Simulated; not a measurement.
# Geometry relaxation, with input and output: H₂O

H₂O, computed with RKS PBE0-D4/def2-TZVP.

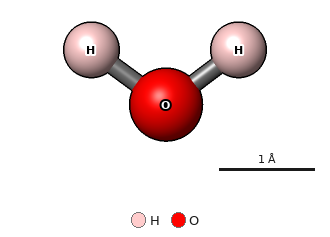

Fig. 1: The structure as given in the input (ball-and-stick view, seen on its broad side). Bond lengths as drawn: H–O 0.96 to 0.97 Å.

## The input
```yaml
crystal:
  periodic: [false, false, false]
  atoms:
    - {symbol: H, position_ang: [1.128477, -0.468399, 1.072128]}
    - {symbol: O, position_ang: [1.309730, -1.375952, 0.767847]}
    - {symbol: H, position_ang: [2.242302, -1.411443, 0.544085]}
basis:
  gaussian: {orbitals: def2-TZVP}
hamiltonian: {xc: pbe0, dispersion: d4}
relax: {f_tol: 0.005, max_steps: 200}
```

Run on 4 threads of Arm Neoverse N1, 23 GiB of memory available, shared host.

Run as:
```bash
dft run in.yaml --threads 4 --pin off --events-out ev --progress --plain --max-ram 9574MiB
```

## Log
```
Functional definition: PBE0
  name "PBE0"
  cite "Adamo & Barone, J. Chem. Phys. 110, 6158 (1999) doi:10.1063/1.478522"
  cite "Perdew, Burke & Ernzerhof, Phys. Rev. Lett. 77, 3865 (1996) doi:10.1103/PhysRevLett.77.3865"
  parent pbe
  parameter a = 0.25
  parameter kappa = 0.804
  parameter beta = 0.06672455060314922
  exchange = (1 - a)*pbe_x(kappa = kappa, mu = beta*pi^2/3) + a*exact_x
  correlation = pbe_c(beta = beta)
239 factors; their error is unknown
mean field evaluation 1: about -2074.4177 eV, gradient 5.0e1 eV
mean field evaluation 2: about -2069.5132 eV, gradient 7.3e1 eV
mean field evaluation 4: about -2078.3214 eV, gradient 1.7e-1 eV
mean field evaluation 8: about -2078.3250 eV, gradient 2.5e-1 eV
mean field -2078.32503153 eV, -76.3770361695 hartree, gradient 2.9e-5 eV, S^2 0.000000; 0 other end points of the search recorded, 0 dependent functions left out
the calculation of the forces begins
reference -2078.32504564 eV, -76.3770366879 hartree; 5, 5 occupied and 38, 38 virtual orbitals, 239 factors
relax step   1: F+E_penalty+E_count = -2078.32929994 eV  Δ(F+E_penalty+E_count) = +0.000e0 eV  max|allowed force component| = 6.977e-1 eV/Å  Δτ_max = 0.0000 Å  (24 SCF iters, accepted)
these checks for a lower state are left out or cut short: starts, cluster_reference, orbital_swaps, neighbouring_geometries, increment
239 factors; their error is unknown
mean field evaluation 16: about -2078.3276 eV, gradient 9.0e-1 eV
mean field -2078.33241699 eV, -76.3773075802 hartree, gradient 1.2e-5 eV, S^2 0.000000; 0 other end points of the search recorded, 0 dependent functions left out
the calculation of the forces begins
reference -2078.33243099 eV, -76.3773080946 hartree; 5, 5 occupied and 38, 38 virtual orbitals, 239 factors
relax step   2: F+E_penalty+E_count = -2078.33667146 eV  Δ(F+E_penalty+E_count) = -7.372e-3 eV  max|allowed force component| = 1.373e-1 eV/Å  Δτ_max = 0.0115 Å  (27 SCF iters, accepted)
these checks for a lower state are left out or cut short: starts, cluster_reference, orbital_swaps, neighbouring_geometries, increment
239 factors; their error is unknown
mean field -2078.33306971 eV, -76.3773315671 hartree, gradient 1.2e-5 eV, S^2 0.000000; 0 other end points of the search recorded, 0 dependent functions left out
the calculation of the forces begins
reference -2078.33308372 eV, -76.3773320821 hartree; 5, 5 occupied and 38, 38 virtual orbitals, 239 factors
relax step   3: F+E_penalty+E_count = -2078.33732667 eV  Δ(F+E_penalty+E_count) = -6.552e-4 eV  max|allowed force component| = 1.430e-2 eV/Å  Δτ_max = 0.0059 Å  (27 SCF iters, accepted)
these checks for a lower state are left out or cut short: starts, cluster_reference, orbital_swaps, neighbouring_geometries, increment
239 factors; their error is unknown
mean field evaluation 32: about -2078.3295 eV, gradient 2.6e-1 eV
mean field -2078.33307677 eV, -76.3773318265 hartree, gradient 1.2e-5 eV, S^2 0.000000; 0 other end points of the search recorded, 0 dependent functions left out
the calculation of the forces begins
reference -2078.33309077 eV, -76.3773323412 hartree; 5, 5 occupied and 38, 38 virtual orbitals, 239 factors
relax step   4: F+E_penalty+E_count = -2078.33733238 eV  Δ(F+E_penalty+E_count) = -5.712e-6 eV  max|allowed force component| = 2.695e-3 eV/Å  Δτ_max = 0.0005 Å  (28 SCF iters, accepted)
```

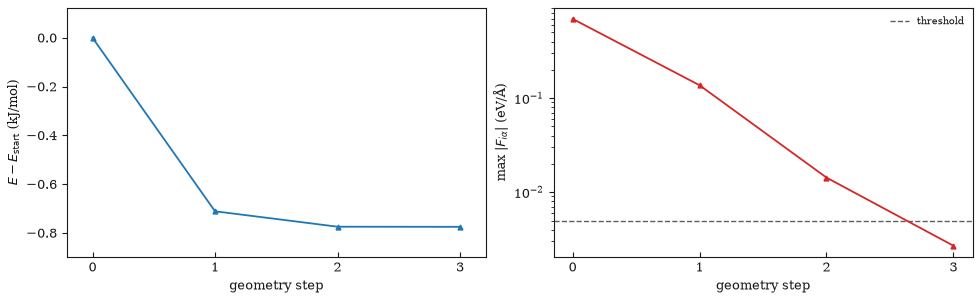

Fig. 2: Progress of the relaxation, step by step (the first geometry is step 0 here and step 1 in the log).

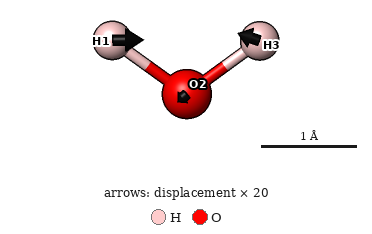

Fig. 3: The starting structure with the displacements as black arrows, magnified 20 times (ball-and-stick view, seen at a tilt). The two geometries are laid on each other by the best rigid fit. The atom that moves furthest after the best rigid fit is H1 (0.017 Å). By element the largest moves are H 0.017 Å, O 0.007 Å. Distances before and after: H1–O2 0.974 → 0.960 Å. The energy falls by 0.77 kJ/mol in 3 geometry steps. The largest force component goes from 0.7 to 0.0027 eV/Å. (Atoms are counted from 1 in the order of the input.)

```
239 factors; their error is unknown
mean field -2078.33307677 eV, -76.3773318265 hartree, gradient 1.2e-5 eV, S^2 0.000000; 1 other end points of the search recorded, 0 dependent functions left out
the calculation of the forces begins
reference -2078.33309077 eV, -76.3773323412 hartree; 5, 5 occupied and 38, 38 virtual orbitals, 239 factors
Total energy: -2078.33734638 eV, -76.3774887320 hartree
Atom 0 at     1.140864    -0.478414     1.066392 Å, force     0.000849     0.001566     0.000259 eV/Å
Atom 1 at     1.303104    -1.376258     0.769275 Å, force    -0.002695    -0.002607    -0.000138 eV/Å
Atom 2 at     2.236541    -1.401122     0.548393 Å, force     0.001845     0.001040    -0.000121 eV/Å
Dipole moment:     0.284389     0.321921     0.028112 e Å
```

## Trajectory as extended XYZ (Å, eV, eV/Å), 4 frames, from step=1 to step=4
```
3
Properties=species:S:1:pos:R:3:forces:R:3 step=1 energy=-2078.32930
H     1.1285   -0.4684    1.0721    0.2908  -0.6977  -0.2686
O     1.3097   -1.3760    0.7678   -0.2639   0.5493   0.2195
H     2.2423   -1.4114    0.5441   -0.0269   0.1484   0.0491
3
Properties=species:S:1:pos:R:3:forces:R:3 step=2 energy=-2078.33667
H     1.1362   -0.4759    1.0682    0.0915  -0.1373  -0.0607
O     1.3059   -1.3746    0.7691   -0.1026   0.0744   0.0450
H     2.2384   -1.4052    0.5468    0.0111   0.0628   0.0156
3
Properties=species:S:1:pos:R:3:forces:R:3 step=3 energy=-2078.33733
H     1.1413   -0.4784    1.0663   -0.0042  -0.0087  -0.0015
O     1.3027   -1.3767    0.7692    0.0143   0.0140   0.0008
H     2.2365   -1.4007    0.5485   -0.0101  -0.0053   0.0008
3
Properties=species:S:1:pos:R:3:forces:R:3 step=4 energy=-2078.33733
H     1.1409   -0.4784    1.0664    0.0008   0.0016   0.0003
O     1.3031   -1.3763    0.7693   -0.0027  -0.0026  -0.0001
H     2.2365   -1.4011    0.5484    0.0018   0.0010  -0.0001
```

## Summary

- outcome: converged
- total energy: −2078.3373 eV
- mean-field energy: −2078.3331 eV
- dispersion energy: −0.0043 eV
- SCF solution under orbital rotations: stable
- largest force (length of the vector) at the end: 0.004 eV/Å
- dipole moment: 2.07 D
- wall time: 1 s (CPU time 2.8 s)
- peak memory: 0.43 GiB
